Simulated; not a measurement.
# SiO2 (P3_121): V_Si-H, q = −3, part 2 of 2

One charge state (−3) of a complex in SiO2 (P3_121), run in a cell of 72 host atoms with 1 Si taken out and 1 H put in.

Plane-wave PAW DFT, r2SCAN and PBEsol; relaxation and single points of a defect supercell at fixed charge in a uniform background.

So far: Set-up; Geometry, r2SCAN.

## (2) Geometry, r2SCAN (continued)

Level of this step: plane-wave PAW DFT, r2SCAN; relaxation of all atoms of a defect supercell at fixed charge in a uniform background; PAW set soft_1.

Step by step:

| step | energy less that of the first step (eV) | largest force component (eV/Å) |
| --- | --- | --- |
| 1 | 0.0000 | 4.2258 |
| 2 | -2.1812 | 2.6411 |
| 3 | -3.6641 | 0.5589 |
| 4 | -3.8131 | 0.4094 |
| 5 | -3.9018 | 0.3258 |
| 6 | -3.9328 | 0.4314 |
| 7 | -3.9594 | 0.1949 |
| 8 | -3.9776 | 0.1464 |
| 9 | -3.9899 | 0.2226 |
| 10 | -3.9929 | 0.2125 |
| 11 | -3.9930 | 0.2219 |
| 12 | -3.9937 | 0.0715 |
| 13 | -3.9964 | 0.1578 |
| 14 | -3.9964 | 0.0525 |
| 15 | -3.9970 | 0.0553 |
| 16 | -3.9971 | 0.0073 |

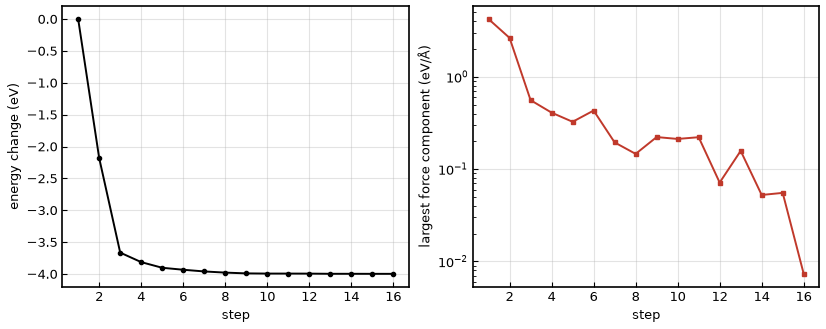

Energy and largest force along the relaxation.

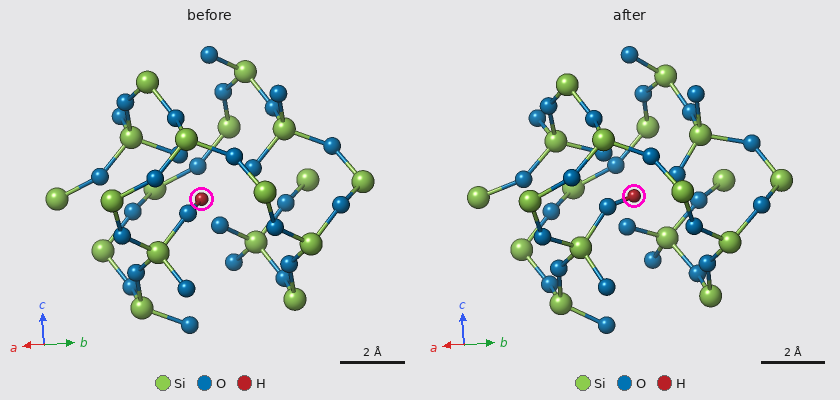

Before and after: the atoms that start within 5 Å of the centre. H72, which moves most, is ringed if it is among them.

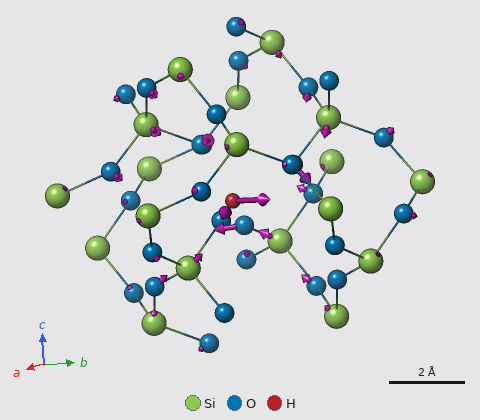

Displacements in the relaxation from the typed sites near the centre, exaggerated, the mean shift taken out; the longest in the cell stands for 0.77 Å.

The atoms that moved most (Å, from the sites as typed, ahead of the random displacement, the mean shift of all atoms taken out):

| atom | dx | dy | dz | length |
| --- | --- | --- | --- | --- |
| H72 | 0.207 | 0.742 | 0.084 | 0.774 |
| O13 | 0.117 | 0.312 | -0.216 | 0.397 |
| O4 | 0.159 | -0.347 | -0.049 | 0.384 |
| O9 | 0.218 | 0.225 | 0.206 | 0.375 |
| O15 | -0.353 | -0.052 | 0.032 | 0.358 |
| Si2 | 0.163 | -0.150 | 0.126 | 0.255 |
| Si11 | -0.194 | 0.045 | -0.130 | 0.237 |
| Si29 | 0.140 | 0.028 | -0.175 | 0.226 |

The largest force component ends at 0.0073 eV/Å, within the tolerance of 0.02 eV/Å. The energy fell by 4.00 eV, counted from the randomly displaced start.

The atoms nearest to the centre after the run:

| atom | distance (Å) |
| --- | --- |
| H72 | 1.139 |
| O4 | 1.701 |
| O15 | 1.702 |
| O13 | 1.794 |
| O9 | 1.796 |
| Si2 | 2.871 |
| Si11 | 2.899 |
| Si29 | 2.917 |
| Si37 | 2.950 |

Neighbours of the added atoms: H72: O9 1.03, O13 1.57, Si37 2.46 Å.

## (3) Single point on the relaxed structure

The relaxed structure is kept and the sampling changed to a 2×2×2 shifted mesh. This run also reports how far each state near the gap is spread, and the spin density at the nuclei.

The sampling is now a 2×2×2 shifted mesh.

Input file qm3_M2.point/input.yaml:

```yaml
crystal:
  checkpoint: "../qm3_M2.relax.run"
  host: checkpoint
total_charge: -3
basis:
  ecutwfc: 500
  xc_grid: 2
hamiltonian:
  xc: r2scan
  pseudopotentials: { kind: paw, paw: { folder: soft_1 } }
kpoints:
  mp_grid: { grid: [2, 2, 2], shift: [0.5, 0.5, 0.5] }
magnetization:
  spin_polarized: true
  initial_magnetization: 2
  spin_locking: { lock_magnetization: hard }
scf:
  occupations: { method: fermi_dirac, width: 0.01 }
  max_iter: 100
output:
  forces: true
  eigenvalues: true
  charged_corrections:
    epsilon: [2.49, 2.49, 2.52]
    static_epsilon: [4.64, 4.64, 4.86]
    defect_position: [0.265514, 0.265514, 0.5]
  eigenstates: { localisation: true }
  populations: true
  efg: {}
checkpoint:
  read: "../qm3_M2.relax.run"
  write: "../qm3_M2.point.run"
  compress: false
  write_wavefunctions: false
  write_every: 100000
```

Launch:

```console
dft run input.yaml --threads 4 --pin off --max-ram 15073MiB --backend cpu --events-out ev --progress --plain --runs-dir out
```

Numbers of over 12 decimals in the logs are rounded to 6 here.

Log:

```text
[...]
crystal.checkpoint: the structure is that of <dir>, a `relax` run, at its step 16: its result, under r2scan at a charge of -3 e; 72 atoms read, 0 with a starting moment; crystal.structure_sha256 for this input is
[...]
Crystal: 72 atoms, lattice volume = 908.797 Å³
Basis set: ecut = 500 eV, 23025 PW (Γ), exchange–correlation on 144×144×160 points (8 copies of the dense FFT grid, shifted against one another)
Bands: 265, of which v1, the nominal top of the filled ones, is band 192 counted from 1 (191 counted from 0)
Symmetry: 1 space group operations
[...]
k-points: 4 of 8 (time reversal used)
[...]
Stability of the state it starts from, as read at its close in the collinear treatment: not read, because the mixer in use, unlike msr1, does not test its closes by its own steps (another_mixer); its run was given moments
Starting moments: Σ|m| = 2 μB on 72 of 72 sites; this step starts from the density that it was given
[...]
SCF iter  10: F=-42070.013677 eV  HF=-42070.013677 eV  |F-HF|=3.99e-9  |Δ(HF+E_count)|=   2.62e-8  Δρ=9.99e-7 (↑7.97e-7 ↓9.99e-7)  dr2=2.15e-8  dr2_τ=2.54e-10  dr2_m=6.05e-10  M=2.000 μB ∫|m|=2.096 μB  ethr=1.91e-11  ⟨swp⟩=5.9  Hψ=6489  notcnv=0
SCF 1 converged in 10 iterations: F = -42070.013677 eV  dr2 = 2.15e-8
[...]
this state was not tested for a lower state beside it, because the mixer in use, unlike msr1, does not test its closes by its own steps (another_mixer; see scf.mixing.algorithm and scf.lower_state_search)
SCF converged after 10 iterations
Magnetization: 2.0000 μB (193.0000 up, 191.0000 down)
Absolute magnetization: 2.0962 μB (∫|ρ↑−ρ↓|, with the PAW one-centre terms)
[...]
Per-site moments (μB) at R_I (Å): [(0.001794, 0.664667), (0.00140909, 0.655426), (0.00204211, 0.663220), [... 69 left out ...]
Free energy (F): -42070.013677 eV
[...]
Internal energy: -42070.013677 eV  (E = F + TS)
E sigma→0 (E₀):  -42070.013677 eV
Fermi energy:    6.771582 (↑ 9.357436, ↓ 4.098619) eV
[...]
--- Forces (eV/Å), atoms counted from 1 ---
  atom   1  Si     0.00158243    -0.00106072     0.00082042
  atom   2  Si     0.02042228     0.01364185     0.00729961
  [... 1 atom left out ...]
  atom   4  O     -0.00945685    -0.00244020    -0.00016030
  [... 3 atoms left out ...]
  atom   8  O      0.01330014    -0.01122354     0.00494282
  atom   9  O     -0.00001861     0.01755470     0.00634533
  [... 1 atom left out ...]
  atom  11  Si    -0.00587748     0.01347035    -0.00753894
  [... 1 atom left out ...]
  atom  13  O     -0.00225285     0.00993157     0.00781310
  [... 1 atom left out ...]
  atom  15  O      0.00048074    -0.00949314    -0.00449487
  [... 13 atoms left out ...]
  atom  29  Si     0.00376325    -0.00549055    -0.01126135
  [... 7 atoms left out ...]
  atom  37  Si    -0.01646126    -0.00250119     0.00043514
  [... 34 atoms left out ...]
  atom  72  H      0.00672650    -0.00909930    -0.00371830
  max |Σ_I F_I| component: 1.83e-3 eV/Å
--- PAW observables at the nuclei: V_zz in 10²¹ V/m², potentials from the cell's mean, atoms counted from 1 ---
  [... 2 lines on atoms farther from the defect left out ...]
  atom   2  Si V_zz =    -4.733395   η = 0.0494   by run symmetry: allowed
            electrostatic potential = -1354.538463 V   contact ρ = 12846.360936 e/Å³   contact ρ_s (e/Å³): all electrons +0.021309, valence +0.024789
  [... 2 lines on atoms farther from the defect left out ...]
  atom   4  O  V_zz =   +11.364236   η = 0.8786   by run symmetry: allowed
[...]
atom   8  O  V_zz =    +9.861695   η = 0.2078   by run symmetry: allowed
[...]
atom   9  O  V_zz =   +10.918447   η = 0.2772   by run symmetry: allowed
[...]
atom  11  Si V_zz =    -4.536690   η = 0.1148   by run symmetry: allowed
[...]
atom  13  O  V_zz =    +5.344826   η = 0.0269   by run symmetry: allowed
[...]
atom  15  O  V_zz =   +12.300560   η = 0.7916   by run symmetry: allowed
[...]
atom  29  Si V_zz =    -5.793584   η = 0.1289   by run symmetry: allowed
[...]
atom  37  Si V_zz =    -3.186024   η = 0.2774   by run symmetry: allowed
[...]
atom  72  H  V_zz =    +2.060318   η = 0.0518   by run symmetry: allowed
[...]
F Makov-Payne    = n/a  (the rows are of the electrons' constant alone; dft place-levels tells what screens the charge)
[...]
--- Band table (eV; the first three rows and the last of 8) ---
[...]
[... further k-points left out ...]
--- Löwdin populations: 72 sites ---
  site symbol       q [e]    m [muB]
     0     Si      2.2418     0.0293
     1     Si      2.2808     0.0095
  [... 1 atom left out ...]
     3      O      6.6694     0.4656
  [... 3 atoms left out ...]
     7      O      6.7953     0.0051
     8      O      6.7647     0.0027
  [... 1 atom left out ...]
    10     Si      2.2826     0.0082
  [... 1 atom left out ...]
    12      O      6.8685     0.0066
  [... 1 atom left out ...]
    14      O      6.6484     0.4962
  [... 13 atoms left out ...]
    28     Si      2.3186     0.0146
  [... 7 atoms left out ...]
    36     Si      2.2559     0.0194
  [... 34 atoms left out ...]
    71      H      0.5917     0.0039
  spilling = 0.014012 (of n_electrons = 384.000000)
```

Elapsed: 4 min, on 4 threads of Arm Neoverse V2, shared host; peak memory 6.2 GiB.

Under r2SCAN at a 2×2×2 shifted mesh the largest force component on this structure is 0.03 eV/Å.

From eigenstates.tsv, first k-point; energies on the run's zero. The participation number counts the atoms that a state is spread over, of 72; bands count from 0.

| spin | band | energy (eV) | occupation | participation | largest share on | share |
| --- | --- | --- | --- | --- | --- | --- |
| down | 185 | 2.147 | 1.00 | 5.0 | O9 | 0.38 |
| down | 186 | 2.968 | 1.00 | 4.4 | O15 | 0.34 |
| down | 187 | 3.188 | 1.00 | 4.4 | O4 | 0.33 |
| down | 188 | 3.259 | 1.00 | 3.4 | O4 | 0.39 |
| down | 189 | 3.626 | 1.00 | 2.4 | O13 | 0.62 |
| down | 190 | 3.689 | 1.00 | 2.5 | O13 | 0.61 |
| down | 191 | 4.508 | 0.00 | 2.8 | O15 | 0.43 |
| down | 192 | 9.110 | 0.00 | 62.3 | O60 | 0.02 |
| down | 193 | 9.782 | 0.00 | 49.4 | O22 | 0.04 |
| down | 194 | 9.872 | 0.00 | 49.0 | O5 | 0.05 |
| down | 195 | 10.090 | 0.00 | 56.8 | O66 | 0.04 |
| up | 187 | 2.504 | 1.00 | 3.2 | O4 | 0.43 |
| up | 188 | 2.742 | 1.00 | 4.5 | O15 | 0.34 |
| up | 189 | 2.926 | 1.00 | 3.5 | O4 | 0.40 |
| up | 190 | 3.568 | 1.00 | 1.9 | O13 | 0.72 |
| up | 191 | 3.596 | 1.00 | 1.8 | O13 | 0.74 |
| up | 192 | 9.036 | 1.00 | 61.9 | O60 | 0.02 |
| up | 193 | 9.711 | 0.00 | 48.7 | O22 | 0.04 |
| up | 194 | 9.796 | 0.00 | 48.8 | O5 | 0.05 |
| up | 195 | 10.022 | 0.00 | 57.0 | O66 | 0.04 |
| up | 196 | 10.498 | 0.00 | 52.6 | O26 | 0.04 |
| up | 197 | 10.655 | 0.00 | 57.8 | O69 | 0.03 |

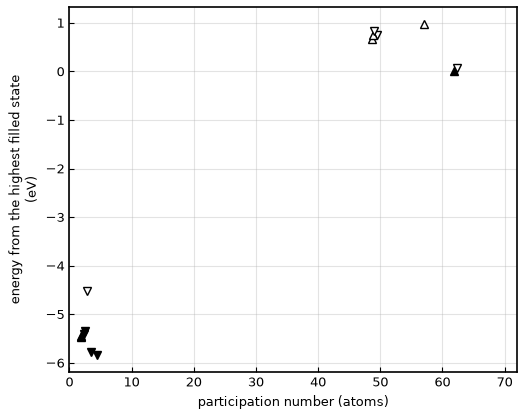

States next to the filling edge at the first k-point: energy against spread. Filled marks are occupied, open marks empty; triangles up and down are the spins.

Under r2SCAN at the first k-point of a 2×2×2 shifted mesh, the highest filled state is spin up, spread over 62 of 72 atoms, and the lowest empty one, 4.53 eV below it, is spin down, spread over 3 of 72 atoms.

Valence electrons by atom (Löwdin), nearest atoms first, with the excess over far atoms of the same element, which can also hold differences between inequivalent host sites (the log counts sites from 0):

| atom | distance from the centre (Å) | electrons | excess |
| --- | --- | --- | --- |
| H72 | 1.14 | 0.592 | - |
| O4 | 1.70 | 6.669 | -0.135 |
| O15 | 1.70 | 6.648 | -0.156 |
| O13 | 1.79 | 6.868 | 0.065 |
| O9 | 1.80 | 6.765 | -0.039 |
| Si2 | 2.87 | 2.281 | 0.037 |
| Si11 | 2.90 | 2.283 | 0.039 |
| Si29 | 2.92 | 2.319 | 0.075 |

The largest moments in the atoms' spheres: O15 0.36, O4 0.34, O16 0.02, O6 0.02, O43 0.01, O32 0.01 μB.

Contact couplings A = (2/3) μ0 ge μB gN μN ρs / (2S h), for each element's most abundant magnetic isotope:

| atom | isotope | distance from the centre (Å) | contact spin density (e/Å³) | A (MHz) |
| --- | --- | --- | --- | --- |
| O4 | 17O | 1.70 | 1.06 | -47.6 |
| O15 | 17O | 1.70 | 1.01 | -45.4 |
| O40 | 17O | 6.63 | 0.748 | -33.6 |
| Si36 | 29Si | 7.24 | 0.485 | -32.0 |
| O22 | 17O | 5.83 | 0.689 | -31.0 |
| O53 | 17O | 5.83 | 0.684 | -30.7 |
| O60 | 17O | 5.86 | 0.682 | -30.6 |
| O71 | 17O | 6.30 | 0.667 | -30.0 |
| O58 | 17O | 6.31 | 0.666 | -29.9 |
| O48 | 17O | 5.75 | 0.664 | -29.8 |

## (4) Single point, PBEsol

PBEsol on the same structure is run to see how far the result rests on the functional, though not on the errors that semilocal functionals share; the sampling changes too, to one point at (¼, ¼, ¼), so differences hold both changes.

The sampling is now one point at (¼, ¼, ¼).

Input file qm3_M2.pbesol/input.yaml:

```yaml
crystal:
  checkpoint: "../qm3_M2.relax.run"
  host: checkpoint
total_charge: -3
basis:
  ecutwfc: 420
  xc_grid: 2
hamiltonian:
  xc: pbesol
  pseudopotentials: { kind: paw, paw: { folder: soft_1 }, xc_functional: pbe }
kpoints:
  mp_grid: { grid: [1, 1, 1], shift: [0.25, 0.25, 0.25] }
magnetization:
  spin_polarized: true
  initial_magnetization: 2
  spin_locking: { lock_magnetization: hard }
scf:
  occupations: { method: fermi_dirac, width: 0.01 }
  max_iter: 100
output:
  forces: true
  eigenvalues: true
  charged_corrections:
    epsilon: [2.49, 2.49, 2.52]
    static_epsilon: [4.64, 4.64, 4.86]
    defect_position: [0.265514, 0.265514, 0.5]
checkpoint:
  write: "../qm3_M2.pbesol.run"
  compress: false
  write_wavefunctions: false
  write_every: 100000
```

Log:

```text
[...]
Crystal: 72 atoms, lattice volume = 908.797 Å³
Basis set: ecut = 420 eV, 17845 PW (Γ), exchange–correlation on 144×144×150 points (8 copies of the dense FFT grid, shifted against one another)
Bands: 265, of which v1, the nominal top of the filled ones, is band 192 counted from 1 (191 counted from 0)
Symmetry: 1 space group operations
[...]
k-points: 1
[...]
Starting moments: Σ|m| = 2 μB on 2 of 72 sites
[...]
SCF iter   1: F=—  HF=-41309.509741 eV  |F-HF|=—  |Δ(HF+E_count)|=         —  Δρ=5.49e-2 (↑5.38e-2 ↓5.49e-2)  dr2=9.52e1  dr2_m=5.31e-1  M=2.000 μB ∫|m|=2.094 μB  β_m=0.30  ethr=3.10e-3  ⟨swp⟩=6.0  Hψ=2359  notcnv=0  defer=52
[...]
E sigma→0 (E₀):  -41284.654188 eV
Fermi energy:    6.439476 (↑ 8.950488, ↓ 4.075886) eV
[...]
--- Forces (eV/Å), atoms counted from 1 ---
  atom   1  Si    -0.00960057    -0.01759380    -0.00193430
  atom   2  Si     0.06088061     0.01558421     0.03058225
  [... 1 atom left out ...]
  atom   4  O      0.23899324    -0.06270138     0.11009139
  [... 3 atoms left out ...]
  atom   8  O      0.08600149    -0.09881769     0.09519332
  atom   9  O      0.25000972    -0.04304801     0.11217558
  [... 1 atom left out ...]
  atom  11  Si    -0.10079624     0.11190165    -0.03581693
  [... 1 atom left out ...]
  atom  13  O      0.32195603    -0.15967148    -0.38314255
  [... 1 atom left out ...]
  atom  15  O     -0.11760476     0.15600476    -0.10440054
  [... 13 atoms left out ...]
  atom  29  Si    -0.06872967     0.03536029     0.09856559
  [... 7 atoms left out ...]
  atom  37  Si    -0.01761094     0.04242028     0.03156819
  [... 34 atoms left out ...]
  atom  72  H     -0.46240719     0.18407238     0.15104816
  max |Σ_I F_I| component: 1.68e-5 eV/Å
[...]
--- Band table (eV) ---
[...]
[key lines of the parts left out:]
SCF converged after 14 iterations
Magnetization: 2.0000 μB (193.0000 up, 191.0000 down)
Free energy (F): -41284.654188 eV
```

It took 40 s on 4 threads; peak memory 2.5 GiB; 2.6 min of CPU time.

Under PBEsol at one point at (¼, ¼, ¼) the largest force component on this structure is 0.46 eV/Å, so it isn't at rest in these settings.

The largest moments in the atoms' spheres: O15 0.33, O4 0.32, O16 0.02, O6 0.02, O13 0.01, O43 0.01 μB.

## (5) Results

- charge: −3
- total moment: 2.00 μB, locked in the input
- energy over the lowest state of this charge, uncorrected: 4.58 eV
- energy gained in the first finished relaxation of this state as set up: 4.00 eV, from the start as set up
- largest displacement from the places given at the start (r2SCAN): 0.77 Å
- atoms nearest to the centre (r2SCAN): H 1.14, O 1.70, O 1.70, O 1.79, O 1.80, Si 2.87, Si 2.90, Si 2.92 Å
- highest filled state at the first k-point: spin up, spread over 62 of 72 atoms
- lowest empty state at the first k-point: 4.53 eV below it, spin down, spread over 3 of 72 atoms
- largest contact hyperfine coupling: -48 MHz (17O, O4)

What this shows: At charge −3 the cell relaxes by 4.00 eV from its start (a figure that depends in part on that start) in its first finished relaxation; after the last one (r2SCAN) atoms stand up to 0.77 Å from the places given at the start; at the first k-point the highest filled state is spread over 62 of 72 atoms and the lowest empty one lies 4.53 eV below it. Another run of this charge, with another spin or start, lies 4.58 eV lower under r2SCAN at a 2×2×2 shifted mesh, so this is not the ground state. The energy fell by 3.997 eV from the randomly displaced start; against the sites as typed, H72 ends farthest off, by 0.77 Å, once the mean shift is taken out. What this leaves open: r2SCAN makes the gap too small and tends to spread out bound carriers.

[Logs are printed without paths, hosts, clocks, repeated set-up lines and the standing remarks that a program may print on its own settings, such as how far it seeks lower states.]

[Hosts, paths, dates, database ids (printed as entryN), source tags and the programs' standing remarks are cut or masked in the printed files.]

[A defect's name tells the site on which it was built; relaxed atoms can leave that site.]

[For some hosts the program warned that the k-mesh of the response run may be too coarse for force constants and the static dielectric constant; such warnings are not shown here.]
